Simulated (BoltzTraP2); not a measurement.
# CdSe: S against the chemical potential

CdSe, cubic, space group F4̄3m (No. 216), a = 6.008 Å. Bands from the unnamed code with PBE and spin–orbit coupling, interpolated and summed by BoltzTraP2 with a constant relaxation time.

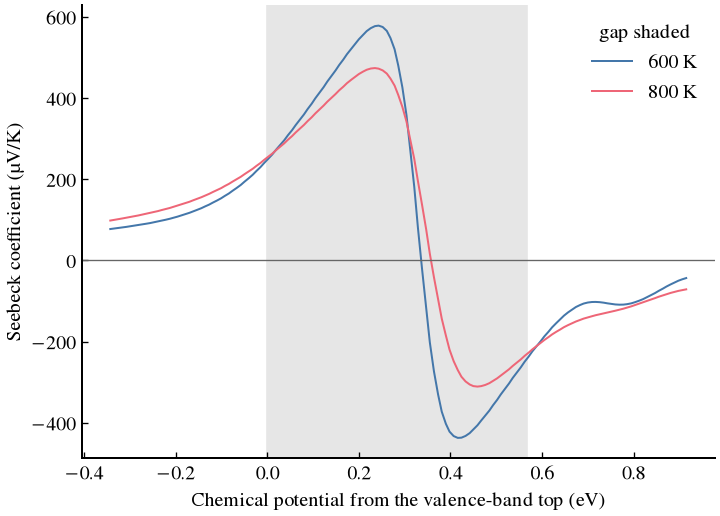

At 600 K S reaches 579 µV/K on the hole side of the gap and −437 µV/K on the electron side. It passes through zero at 0.34 eV, where the parts of holes and electrons cancel. The rule of Goldsmid and Sharp, E_g ≈ 2e|S|T at the largest |S|, gives 0.69 eV; the gap of these bands is 0.57 eV. The rule is rough where one side conducts better than the other, as here. PBE tends to make gaps too small, and the peaks with them. CdSe usually takes another structure.

Unless a measurement is named, the values are calculated.

Measured cost of this study's runs, whether or not they are used above (PBE, spin-orbit, CdSe, 2 atoms), all on 2 threads of Arm Neoverse V2, shared host:

| program | run | k-mesh | cutoff | dense mesh | wall time |
| --- | --- | --- | --- | --- | --- |
| unnamed code | SCF | 10×10×10 | 420 eV | – | 11 s |
| unnamed code | SCF, dense-mesh levels and bands, from a saved state | 10×10×10 | 420 eV | 16×16×16 | 46 s |
| BoltzTraP2 | BoltzTraP2 interpolation and integration | – | – | 16×16×16 | 3.7 s |
